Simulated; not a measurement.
# SiO2: N on a O site, part 2 of 3

Aim: put N on a O site into a supercell of SiO2 (I-42d host), relax it, and see where its spin, its levels and any extra charge sit.

DFT PBE, scalar-relativistic, plane waves, PAW.

### Step 4. The neutral defect

The input, input.yaml:

```yaml
crystal:
  lattice:
    - [9.4962, 0.0, 0.0]
    - [0.0, 9.4962, 0.0]
    - [-4.7481, -4.7481, 7.488]
  atoms:
    - { symbol: Si, position: [0.0032685161, -0.0006702721, 0.0035373417] }
    - { symbol: Si, position: [0.0004790208, 0.0005261486, 0.5002362446] }
    - { symbol: Si, position: [0.5012852257, -0.0055175547, 0.5006670033] }
    - { symbol: Si, position: [0.5012095096, 0.0040134685, 0.004630526] }
    - { symbol: Si, position: [0.000438431, 0.5043632793, 0.5001654194] }
    - { symbol: Si, position: [-0.0051600387, 0.493299211, -0.007399686] }
    - { symbol: Si, position: [0.4993098933, 0.5013698768, -0.0018050192] }
    - { symbol: Si, position: [0.5042025765, 0.504907418, 0.5069057621], spin: 0.2 }
    - { symbol: Si, position: [0.1216142503, 0.3733064387, 0.2438927952], spin: 0.2 }
    - { symbol: Si, position: [0.1244367254, 0.3746975256, 0.7460853472] }
    - { symbol: Si, position: [0.6223899578, 0.3712395862, 0.7472256617] }
    - { symbol: Si, position: [0.6253387718, 0.3796277572, 0.2505377031] }
    - { symbol: Si, position: [0.1263139598, 0.8784295402, 0.752545979] }
    - { symbol: Si, position: [0.1244982385, 0.869146037, 0.2501040766] }
    - { symbol: Si, position: [0.6253256561, 0.875765752, 0.2505581532] }
    - { symbol: Si, position: [0.6308539565, 0.8761454038, 0.758199618] }
    - { symbol: "N", position: [0.3128675543, 0.5165138257, 0.3755063399], spin: 0.52 }
    - { symbol: O, position: [0.3117330746, 0.5010236858, 0.8721539862] }
    - { symbol: O, position: [0.8090691367, 0.4970164525, 0.8675605248] }
    - { symbol: O, position: [0.8129236119, 0.5052133266, 0.3752607806] }
    - { symbol: O, position: [0.3138493497, 1.0042063051, 0.878636446] }
    - { symbol: O, position: [0.312882955, 0.9923542778, 0.375335545] }
    - { symbol: O, position: [0.8129222213, 1.0010309804, 0.3753773817] }
    - { symbol: O, position: [0.8166229397, 1.0049336496, 0.8833994967] }
    - { symbol: O, position: [0.1302419174, 0.1862407829, 0.1287636718], spin: 0.2 }
    - { symbol: O, position: [0.1259216853, 0.1876251944, 0.6206210364] }
    - { symbol: O, position: [0.6234527384, 0.1835285331, 0.6238861935] }
    - { symbol: O, position: [0.6265207051, 0.1916058038, 0.1281897435] }
    - { symbol: O, position: [0.1268224648, 0.691365238, 0.6260131539] }
    - { symbol: O, position: [0.1214859412, 0.68074315, 0.1234652129] }
    - { symbol: O, position: [0.6243015886, 0.6889323962, 0.1212936759] }
    - { symbol: O, position: [0.6396550738, 0.6891593928, 0.6438736856], spin: 0.2 }
    - { symbol: O, position: [0.0643479529, 0.3803285739, 0.3756321517], spin: 0.2 }
    - { symbol: O, position: [0.0606672436, 0.3716203744, 0.8690809698] }
    - { symbol: O, position: [0.5624025383, 0.3737527476, 0.875146133] }
    - { symbol: O, position: [0.5615787893, 0.3802984596, 0.3752207856], spin: 0.2 }
    - { symbol: O, position: [0.0630957689, 0.8738193521, 0.8754836903] }
    - { symbol: O, position: [0.0609063259, 0.8709246438, 0.3752692471] }
    - { symbol: O, position: [0.5649425982, 0.8711304581, 0.3755546938] }
    - { symbol: O, position: [0.5648798099, 0.877866723, 0.8815659877] }
    - { symbol: O, position: [-0.0138380085, 0.4206195132, 0.1069558152], spin: 0.2 }
    - { symbol: O, position: [-0.0009369947, 0.4385302879, 0.6223255035] }
    - { symbol: O, position: [0.4954849726, 0.4329514006, 0.6219719202], spin: 0.2 }
    - { symbol: O, position: [0.4989434402, 0.4409252629, 0.1248346196] }
    - { symbol: O, position: [0.001342714, 0.9428208729, 0.6293442106] }
    - { symbol: O, position: [0.0022648951, 0.9349476475, 0.1269009933] }
    - { symbol: O, position: [0.4998936832, 0.9425489946, 0.1302617263] }
    - { symbol: O, position: [0.504332727, 0.9327749445, 0.6273402461] }
magnetization:
  spin_polarized: true
basis:
  ecutwfc: 420
  fft_grid_basis: typed
kpoints:
  mp_grid: { grid: [2, 2, 2] }
hamiltonian:
  xc: pbe
  pseudopotentials: { kind: paw }
scf:
  occupations: { method: gaussian, width: 0.05 }
output:
  forces: true
  stress: false
  eigenvalues: true
  bader: true
  write_density: true
  volumetric_format: npy
  populations: true
```

Started as:

```
> dft run input.yaml --threads 4 --pin off --max-ram 10240MiB --backend cpu --events-out ev --progress --plain --runs-dir out
```

The log of the run:

```text
Warning: RAYON_NUM_THREADS=4 ignored (pool sized by the plan → 4); use --threads N
Engine: dft, aarch64-unknown-linux-gnu
Pseudopotentials: kind: paw
Pseudopotential: Si, paw, valence charge 4, recommended cutoff 420 eV (normal), Si.paw
Pseudopotential: N, paw, valence charge 5, recommended cutoff 420 eV (normal), N.paw
Pseudopotential: O, paw, valence charge 6, recommended cutoff 420 eV (normal), O.paw
Functional definition: PBE
  parameter kappa = 0.804
  parameter beta = 0.06672455060314922
  exchange = pbe_x(kappa = kappa, mu = beta*pi^2/3)
  correlation = pbe_c(beta = beta)
Crystal: 48 atoms, lattice volume = 675.251 Å³
Basis set: ecut = 420 eV, 13185 PW (Γ), exchange–correlation on 128×128×144 points (8 copies of the dense FFT grid, shifted against one another)
Bands: 177, of which v1, the nominal top of the filled ones, is band 128 counted from 1 (127 counted from 0)
Symmetry: 1 space group operations
Space group: P1 (ITA 1), of the structure as read, at distance tolerance 8.8e-5 Å
Magnetic group: BNS 1.1 (UNI 1), of the structure as read, at distance tolerance 8.8e-5 Å
k-points: 8
Non-local potential: Si, projectors of the file, l = 0: 2, l = 1: 2, l = 2: 2
Non-local potential: N, projectors of the file, l = 0: 2, l = 1: 2, l = 2: 1
Non-local potential: O, projectors of the file, l = 0: 2, l = 1: 2, l = 2: 1
PAW form: soft (Blöchl's): semilocal exchange-correlation on the pseudo side does not see the compensation charge
PAW one-centre angular grid: Si, 110 points (default); XC on 64 Gauss nodes
PAW one-centre angular grid: N, 110 points (default); XC on 64 Gauss nodes
PAW one-centre angular grid: O, 110 points (default); XC on 64 Gauss nodes
Initial density: superposition of atomic densities (chi_scale 0.1, normalization cell, long waves kept (reshape's long-wave potential 0.21 eV rms))
Starting moments: Σ|m| = 2.12 μB on 9 of 48 sites
Initial wavefunctions: pseudopotential atomic-orbital guess
Functional: x = pbe(κ = 0.804, μ = 0.2195149727645171), c = pbe(β = 0.06672455060314922)
SCF iter   1: F=—  HF=-28225.204196 eV  |F-HF|=—  |Δ(HF+E_count)|=         —  Δρ=6.23e-2 (↑5.92e-2 ↓6.23e-2)  dr2=9.49e1  dr2_m=2.20e-1  M=0.767 μB ∫|m|=0.879 μB  β_m=0.30  ethr=3.10e-3  ⟨swp⟩=6.1  Hψ=12685  notcnv=0  defer=214
preconditioner: auto → Kerker (q_TF=auto, 2.320 Å⁻¹)  [metal: Δε(μ)=0.023 eV  Ē_g=17.687 eV  σ=0.050 eV  W_gap=0.26  n_scr=144 (ndim 8)  ℏωp=22.8 eV  f_vac=0.095  D(μ)=20.81/eV (n_scr^D=152)]
spin=Collinear: Kerker preconditioning applied to the charge; magnetization (m = ρ↑ − ρ↓) channel mixes plain (no charge-response kernel on spin).
SCF iter   2: F=—  HF=-28205.605182 eV  |F-HF|=—  |Δ(HF+E_count)|=    1.96e1  Δρ=3.45e-2 (↑3.22e-2 ↓3.45e-2)  dr2=2.89e1  dr2_m=2.62e-1  M=1.000 μB ∫|m|=1.093 μB  β_m=0.30  ethr=3.10e-3  ⟨swp⟩=3.0  Hψ=5377  notcnv=0  defer=674
preconditioner: auto → Resta (q_TF=auto, 2.320 Å⁻¹)  ε∞=2.8  [insulator: Δε(μ)=0.416 eV  Ē_g=17.086 eV  σ=0.050 eV  W_gap=1.00  n_scr=144 (ndim 8)  ℏωp=22.8 eV  f_vac=0.093  D(μ)=0.00/eV (n_scr^D=0)  ε∞_Penn≈2.8]
spin=Collinear: Resta preconditioning applied to the charge; magnetization (m = ρ↑ − ρ↓) channel mixes plain (no charge-response kernel on spin).
SCF iter   3: F=—  HF=-28198.756517 eV  |F-HF|=—  |Δ(HF+E_count)|=    6.85e0  Δρ=1.66e-2 (↑1.63e-2 ↓1.66e-2)  dr2=3.79e0  dr2_m=1.41e-1  M=1.000 μB ∫|m|=1.088 μB  β_m=0.30  ethr=3.10e-3  ⟨swp⟩=3.0  Hψ=4432  notcnv=0  defer=674
SCF iter   4: F=—  HF=-28198.520141 eV  |F-HF|=—  |Δ(HF+E_count)|=   2.36e-1  Δρ=9.76e-3 (↑8.88e-3 ↓9.76e-3)  dr2=1.13e0  dr2_m=1.04e-1  M=1.000 μB ∫|m|=1.087 μB  β_m=0.30  ethr=1.49e-3  ⟨swp⟩=2.2  Hψ=3388  notcnv=0  defer=672
SCF iter   5: F=—  HF=-28198.618884 eV  |F-HF|=—  |Δ(HF+E_count)|=   9.87e-2  Δρ=4.31e-3 (↑3.65e-3 ↓4.31e-3)  dr2=1.10e-1  dr2_m=7.16e-2  M=1.000 μB ∫|m|=1.084 μB  β_m=0.30  ethr=4.44e-4  ⟨swp⟩=3.3  Hψ=4420  notcnv=0  defer=672
SCF iter   6: F=—  HF=-28198.679715 eV  |F-HF|=—  |Δ(HF+E_count)|=   6.08e-2  Δρ=2.87e-3 (↑2.87e-3 ↓2.75e-3)  dr2=2.60e-2  dr2_m=4.14e-2  M=1.000 μB ∫|m|=1.080 μB  β_m=0.30  ethr=4.31e-5  ⟨swp⟩=2.0  Hψ=4376  notcnv=0  defer=672
SCF iter   7: F=—  HF=-28198.724639 eV  |F-HF|=—  |Δ(HF+E_count)|=   4.49e-2  Δρ=2.24e-3 (↑2.24e-3 ↓1.83e-3)  dr2=8.03e-3  dr2_m=2.38e-2  M=1.000 μB ∫|m|=1.077 μB  β_m=0.30  ethr=1.02e-5  ⟨swp⟩=2.4  Hψ=4383  notcnv=0  defer=672
SCF iter   8: F=—  HF=-28198.737008 eV  |F-HF|=—  |Δ(HF+E_count)|=   1.24e-2  Δρ=1.50e-3 (↑1.47e-3 ↓1.50e-3)  dr2=4.57e-4  dr2_m=1.35e-2  M=1.000 μB ∫|m|=1.075 μB  β_m=0.30  ethr=3.15e-6  ⟨swp⟩=2.5  Hψ=3764  notcnv=0  defer=672
Mixer restart at iter 8: flushing history
spin-set hold released at iteration 8 (site moments contracting): the magnetisation degrees of freedom join the quasi-Newton model from the next iteration; the mixer history was flushed
SCF iter   9: F=—  HF=-28198.743240 eV  |F-HF|=—  |Δ(HF+E_count)|=   6.23e-3  Δρ=1.15e-3 (↑1.10e-3 ↓1.15e-3)  dr2=3.22e-4  dr2_m=7.80e-3  M=1.000 μB ∫|m|=1.074 μB  β_m=0.65  ethr=1.79e-7  ⟨swp⟩=2.5  Hψ=4491  notcnv=0  defer=672
SCF iter  10: F=—  HF=-28198.751810 eV  |F-HF|=—  |Δ(HF+E_count)|=   8.57e-3  Δρ=1.07e-4 (↑1.07e-4 ↓5.21e-5)  dr2=1.05e-4  dr2_m=1.31e-5  M=1.000 μB ∫|m|=1.071 μB  β_m=0.70  ethr=1.26e-7  ⟨swp⟩=3.5  Hψ=5755  notcnv=0  defer=672
SCF iter  11: F=—  HF=-28198.751811 eV  |F-HF|=—  |Δ(HF+E_count)|=   8.65e-7  Δρ=4.51e-5 (↑2.28e-5 ↓4.51e-5)  dr2=3.41e-5  dr2_m=2.92e-6  M=1.000 μB ∫|m|=1.071 μB  β_m=0.70  ethr=4.12e-8  ⟨swp⟩=2.7  Hψ=4091  notcnv=0  defer=672
SCF iter  12: F=—  HF=-28198.752394 eV  |F-HF|=—  |Δ(HF+E_count)|=   5.83e-4  Δρ=1.35e-5 (↑1.35e-5 ↓1.03e-5)  dr2=2.57e-6  dr2_m=2.42e-7  M=1.000 μB ∫|m|=1.070 μB  β_m=0.76  ethr=1.34e-8  ⟨swp⟩=2.5  Hψ=3965  notcnv=0  defer=672
SCF iter  13: F=—  HF=-28198.752395 eV  |F-HF|=—  |Δ(HF+E_count)|=   9.29e-7  Δρ=5.77e-6 (↑5.19e-6 ↓5.77e-6)  dr2=5.89e-7  dr2_m=1.82e-8  M=1.000 μB ∫|m|=1.070 μB  β_m=0.72  ethr=1.01e-9  ⟨swp⟩=2.0  Hψ=4278  notcnv=0  defer=672
SCF iter  14: F=—  HF=-28198.752395 eV  |F-HF|=—  |Δ(HF+E_count)|=   4.88e-8  Δρ=1.59e-6 (↑1.23e-6 ↓1.59e-6)  dr2=4.05e-8  dr2_m=3.02e-9  M=1.000 μB ∫|m|=1.070 μB  β_m=0.82  ethr=3.92e-11  ⟨swp⟩=14.4  Hψ=18806  notcnv=0
SCF iter  15: F=-28198.752396 eV  HF=-28198.752396 eV  |F-HF|=8.95e-10  |Δ(HF+E_count)|=   3.82e-8  Δρ=5.13e-7 (↑5.13e-7 ↓5.02e-7)  dr2=5.77e-9  dr2_m=9.01e-11  M=1.000 μB ∫|m|=1.070 μB  ethr=1.59e-11  ⟨swp⟩=3.1  Hψ=6868  notcnv=0
SCF 1 converged in 15 iterations: F = -28198.752396 eV  dr2 = 5.77e-9
SCF converged after 15 iterations
Magnetization: 1.0000 μB (128.0000 up, 127.0000 down)
Absolute magnetization: 1.0722 μB (∫|ρ↑−ρ↓|, with the PAW one-centre terms)
Spin contamination: 0.0027 ħ² per cell (⟨S²⟩ above its minimum at these occupations)
Per-site moments (μB) at R_I (Å): [(0.00037007220821634227, 0.6703315073095197), (-2.0961855294035936e-7, 0.6706378755092959), (2.5415189961792834e-6, 0.6698413119564309), (3.6036290263177183e-7, 0.6701404507652834), (9.094368803493999e-5, 0.6701701981584043), (3.361888693842981e-5, 0.6703093834207235), (-1.5898486207383036e-5, 0.6706502287736902), (-0.0011776876745747402, 0.6715311416580693), (-0.001189558619502649, 0.6715811534628067), (4.0665088149838166e-7, 0.6701468950327937), (0.0003797638574350811, 0.6702914387385577), (9.050351024881558e-5, 0.6702344094813133), (-1.6001784948474527e-5, 0.6706346927506827), (2.4924486952758327e-6, 0.669832569942949), (-1.8478612333629894e-7, 0.6706249277611669), (3.3243289416259004e-5, 0.6702616781718821), (0.5184643969323369, 0.7061353922130887), (7.443496891807544e-5, 0.6707429101536454), (0.00019822572348459418, 0.6705083908655577), (0.0014738868148362987, 0.6710649990396417), (7.449308118611089e-5, 0.670725225380387), (-6.230658564239412e-6, 0.669832569942949), (2.4817395753341664e-5, 0.6706249277611669), (0.00018974367610521842, 0.6704885270068397), (0.00898687353725313, 0.6710011774229725), (-1.2701049246649986e-6, 0.6713350380190295), (0.0005839377485542306, 0.6702914387385577), (0.00043605422304175066, 0.6703534860861964), (0.0005923889564365217, 0.6701701981584043), (0.00028418583337777906, 0.6699922096312666), (1.34128498165549e-5, 0.6708128891884031), (0.004915986760042445, 0.6708810475795766), (0.03640453203257718, 0.6714113367520348), (0.0003535600076595208, 0.6701468950327937), (2.4626058547248336e-5, 0.6706502287736902), (0.036068633165002, 0.6713243085503147), (2.222193438482511e-5, 0.6706346927506827), (0.00010055927013543108, 0.6707649606395254), (0.00010269067747447612, 0.6707585030996024), (0.00035742833579211234, 0.6701404507652834), (0.0049763864723979265, 0.6708679403599634), (0.00044375695820294674, 0.6703577523930297), (0.009138201270924925, 0.6710451766659923), (0.0006016539886662997, 0.6702344094813133), (1.3440793161892515e-5, 0.6708286200248893), (0.0005791038335179352, 0.6703315073095197), (-1.050369352994749e-6, 0.671329958351134), (0.00026709214045550543, 0.6699166745967577)]
Free energy (F): -28198.752396 eV
Harris-Foulkes:  -28198.752396 eV  (|F-HF|=8.95e-10)
Internal energy: -28198.752396 eV  (E = F + TS)
E sigma→0 (E₀):  -28198.752396 eV
Fermi energy:    2.678714 eV
--- Per-component energies (eV) ---
  E_band       = -1342.748950
  E_kinetic    = 6380.971126
  E_local      = -17247.874004  (includes V_loc(G=0)·N_el)
  E_nonlocal   = 1920.087872
  E_hartree    = 6290.560563
  E_xc         = -3253.157267
  E_vxc        = -3773.491548  (∫ρ·V_xc dr)
  E_paw        = -13264.419497  (= ΣΔE_a)
  E_vpaw       = -1203.647538  (= ΣTr[D̂ρ^β])
  E_aug_tail   = 0.080309  (compensation charges beyond the density's cutoff)
  E_ewald      = -9025.001496
  E_smearing   = -0.000000  (= −TS)
  E_closure    = 0.000000  (closes the sum)
  Σ components = -28198.752396   (vs F -28198.752396, Δ=0.00e0)
--- Forces (eV/Å), atoms counted from 1 ---
  atom   1  Si    -0.00007151     0.00092151     0.00249461
  atom   2  Si    -0.00104792    -0.00085636     0.00007718
  atom   3  Si    -0.00047389    -0.00030336    -0.00131701
  atom   4  Si    -0.00064764     0.00132866     0.00202143
  atom   5  Si     0.00139617     0.00118074     0.00130106
  atom   6  Si     0.00447660    -0.00203735     0.00205505
  atom   7  Si     0.00147196    -0.00104708    -0.00257528
  atom   8  Si    -0.00349796     0.00683202    -0.00706116
  atom   9  Si     0.00702159     0.00729468     0.00523809
  atom  10  Si    -0.00261509     0.00148885    -0.00235298
  atom  11  Si     0.00040296     0.00550167     0.00059448
  atom  12  Si     0.00082596     0.00829033    -0.00451306
  atom  13  Si     0.00038347    -0.00104927    -0.00057979
  atom  14  Si     0.00186641    -0.00405559    -0.00075411
  atom  15  Si     0.00192868    -0.00232037    -0.00116198
  atom  16  Si    -0.00252936    -0.00454669    -0.00256892
  atom  17  N     -0.00117244    -0.00352124    -0.00251607
  atom  18  O      0.00195149     0.00088249     0.00119818
  atom  19  O      0.00028706    -0.00122204    -0.00044001
  atom  20  O     -0.00158147    -0.00021205     0.00007006
  atom  21  O     -0.00094121     0.00064611    -0.00007798
  atom  22  O      0.00023838    -0.00219039     0.00117129
  atom  23  O     -0.00033468    -0.00011624    -0.00022510
  atom  24  O     -0.00051644     0.00042359    -0.00094024
  atom  25  O      0.00335813     0.00355696     0.00306339
  atom  26  O      0.00010737    -0.00249745    -0.00129662
  atom  27  O      0.00136831    -0.00133214    -0.00252386
  atom  28  O     -0.00139212    -0.00089480     0.00188832
  atom  29  O      0.00024841     0.00123841    -0.00056791
  atom  30  O     -0.00353869     0.00148135     0.00017149
  atom  31  O     -0.00126615    -0.00001966     0.00091657
  atom  32  O      0.00003518    -0.00094601     0.00259210
  atom  33  O     -0.00247343     0.00067918     0.00073617
  atom  34  O      0.00124444    -0.00008069     0.00000370
  atom  35  O     -0.00023769    -0.00215350     0.00213624
  atom  36  O     -0.00170193    -0.00304128     0.00155302
  atom  37  O     -0.00040034    -0.00075425    -0.00090400
  atom  38  O      0.00094434    -0.00088346    -0.00080176
  atom  39  O     -0.00132532    -0.00106386     0.00251332
  atom  40  O     -0.00125063     0.00064801    -0.00030683
  atom  41  O     -0.00047083    -0.00195719    -0.00336871
  atom  42  O     -0.00031178     0.00076862     0.00022086
  atom  43  O      0.00019178    -0.00189810     0.00067102
  atom  44  O     -0.00004397    -0.00258182     0.00298649
  atom  45  O      0.00103055     0.00022350     0.00015010
  atom  46  O     -0.00053413     0.00035209    -0.00020879
  atom  47  O     -0.00007510     0.00087580     0.00107806
  atom  48  O     -0.00032660    -0.00103395     0.00016075
  max |Σ_I F_I| component: 1.63e-6 eV/Å
--- Band table (eV; the first three rows and the last of 16) ---
[... 4 lines left out ...]
--- Löwdin populations: 48 sites ---
  site symbol       q [e]    m [muB]
     0     Si      2.2054    -0.0002
     1     Si      2.2042    -0.0000
     2     Si      2.2007    -0.0001
     3     Si      2.2032    -0.0000
     4     Si      2.2030    -0.0009
     5     Si      2.2057    -0.0004
     6     Si      2.2036    -0.0000
     7     Si      2.2858    -0.0047
     8     Si      2.2858    -0.0047
     9     Si      2.2032    -0.0000
    10     Si      2.2054    -0.0002
    11     Si      2.2030    -0.0009
    12     Si      2.2036    -0.0000
    13     Si      2.2007    -0.0001
    14     Si      2.2042    -0.0000
    15     Si      2.2057    -0.0004
    16      N      5.6775     0.8733
    17      O      6.7865     0.0001
    18      O      6.7861     0.0003
    19      O      6.7857     0.0019
    20      O      6.7865     0.0001
    21      O      6.7876    -0.0000
    22      O      6.7869     0.0000
    23      O      6.7861     0.0003
    24      O      6.7818     0.0113
    25      O      6.7864     0.0000
    26      O      6.7872     0.0008
    27      O      6.7865     0.0006
    28      O      6.7863     0.0006
    29      O      6.7851     0.0003
    30      O      6.7862     0.0000
    31      O      6.7823     0.0072
    32      O      6.7716     0.0449
    33      O      6.7876     0.0004
    34      O      6.7860     0.0000
    35      O      6.7718     0.0445
    36      O      6.7859     0.0000
    37      O      6.7865     0.0001
    38      O      6.7865     0.0001
    39      O      6.7875     0.0004
    40      O      6.7822     0.0073
    41      O      6.7865     0.0006
    42      O      6.7817     0.0115
    43      O      6.7864     0.0006
    44      O      6.7862     0.0000
    45      O      6.7872     0.0008
    46      O      6.7864     0.0000
    47      O      6.7852     0.0003
  spilling = 0.013989 (of n_electrons = 255.000000)
--- Bader charges: 48 sites ---
  site symbol  charge [e]  shift [e]    m [muB]
     0     Si      3.2874     0.0109     0.0004
     1     Si      3.2876     0.0109     0.0000
     2     Si      3.2902     0.0108     0.0000
     3     Si      3.2882     0.0109     0.0000
     4     Si      3.2886     0.0109     0.0003
     5     Si      3.2877     0.0109     0.0000
     6     Si      3.2883     0.0109     0.0000
     7     Si      3.2468     0.0115     0.0006
     8     Si      3.2467     0.0115     0.0006
     9     Si      3.2882     0.0109     0.0000
    10     Si      3.2874     0.0109     0.0004
    11     Si      3.2886     0.0109     0.0003
    12     Si      3.2882     0.0109     0.0000
    13     Si      3.2902     0.0109     0.0000
    14     Si      3.2877     0.0109     0.0000
    15     Si      3.2877     0.0109     0.0000
    16      N     -1.6159     0.0067     0.8562
    17      O     -1.6443     0.0054     0.0001
    18      O     -1.6436     0.0055     0.0002
    19      O     -1.6434     0.0054     0.0021
    20      O     -1.6443     0.0054     0.0001
    21      O     -1.6448     0.0054     0.0000
    22      O     -1.6444     0.0054     0.0000
    23      O     -1.6436     0.0055     0.0002
    24      O     -1.6407     0.0055     0.0117
    25      O     -1.6436     0.0055     0.0000
    26      O     -1.6444     0.0054     0.0008
    27      O     -1.6437     0.0054     0.0007
    28      O     -1.6442     0.0054     0.0018
    29      O     -1.6453     0.0054     0.0003
    30      O     -1.6439     0.0054     0.0000
    31      O     -1.6420     0.0055     0.0066
    32      O     -1.6218     0.0054     0.0467
    33      O     -1.6447     0.0054     0.0006
    34      O     -1.6442     0.0055     0.0000
    35      O     -1.6222     0.0054     0.0463
    36      O     -1.6442     0.0054     0.0000
    37      O     -1.6441     0.0055     0.0001
    38      O     -1.6441     0.0055     0.0001
    39      O     -1.6446     0.0054     0.0006
    40      O     -1.6419     0.0055     0.0067
    41      O     -1.6437     0.0054     0.0007
    42      O     -1.6406     0.0055     0.0119
    43      O     -1.6442     0.0054     0.0019
    44      O     -1.6439     0.0054     0.0000
    45      O     -1.6444     0.0054     0.0008
    46      O     -1.6436     0.0055     0.0000
    47      O     -1.6454     0.0054     0.0002
  estimated error of the sums over rays = 5.2e-4 e
```

Wall time 3.5 min (4 threads of Arm Neoverse V1, shared host); peak memory 3.4 GiB.

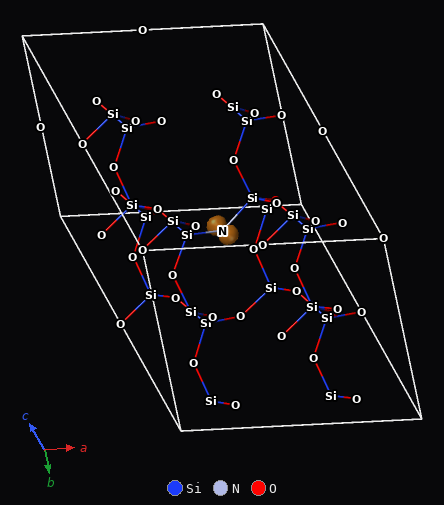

Spin density (up less down): orange surfaces at +0.4 (nothing reaches −0.4) e/Å³, in the supercell (defect at the centre) seen at an oblique angle.

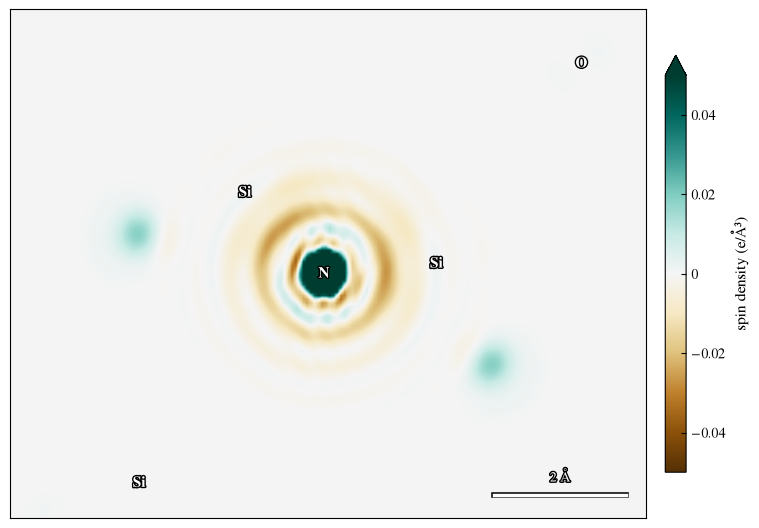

Also shown: a map on a plane through the defect site (centre) and two of its neighbours.

**What does the spin density show?**

The supercell carries 1.0 μB. The unpaired spin is localised: over 95 % lies on the atoms within 3.2 Å of the site, which are 20 % of all atoms; mostly on the N atom at the site (85 %).

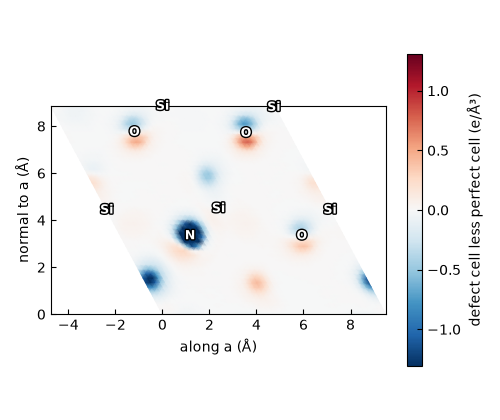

Density of the defect cell less that of the perfect one in a lattice plane of the grid's cell (edges 9.50 and 10.06 Å, at 0.501 of the third edge), which holds Si and N and O; moved atoms show as pairs of gain and loss.

(Part 2 of 3 ends here.)
